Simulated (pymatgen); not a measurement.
# Simulated X-ray powder pattern of MgIn₂O₄

MgIn₂O₄ is cubic, space group Fd3̄m (No. 227). The X-ray powder pattern was calculated from the crystal structure from 2° to 40° for Mo Kα₁ radiation (0.7093 Å) (kinematic theory, neutral, spherical atoms, B factors of 0.2 to 0.4 Å²). Lines under 2 % of the strongest are left out.

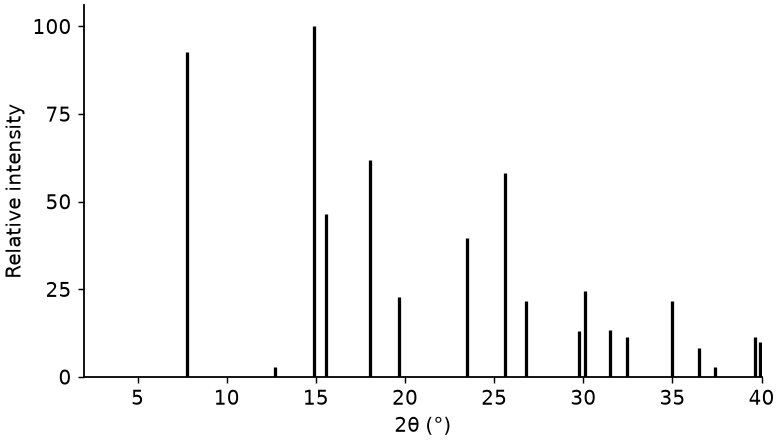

## Questions

1. What d belongs to the highest line, at 2θ = 14.92°?
2. Where would the line at 18.02° stand with Cr Kα radiation (2.291 Å)?
3. The line at 18.02° is (400). How long is the edge of the cubic cell?

## Answers

1. d = λ / (2 sin θ) = 0.7093 / (2 × sin 7.460°) = 2.732 Å; the planes are (311).
2. The spacing stays at 2.265 Å, so sin θ = 2.291 / (2 × 2.265) = 0.5057 and 2θ = 60.8°.
3. a = d√16 = 2.265 × 4.000 = 9.06 Å.

Run time: 3.5 s on 1 thread of Arm Neoverse N1, shared host (pymatgen, X-ray powder pattern, MgIn2O4).
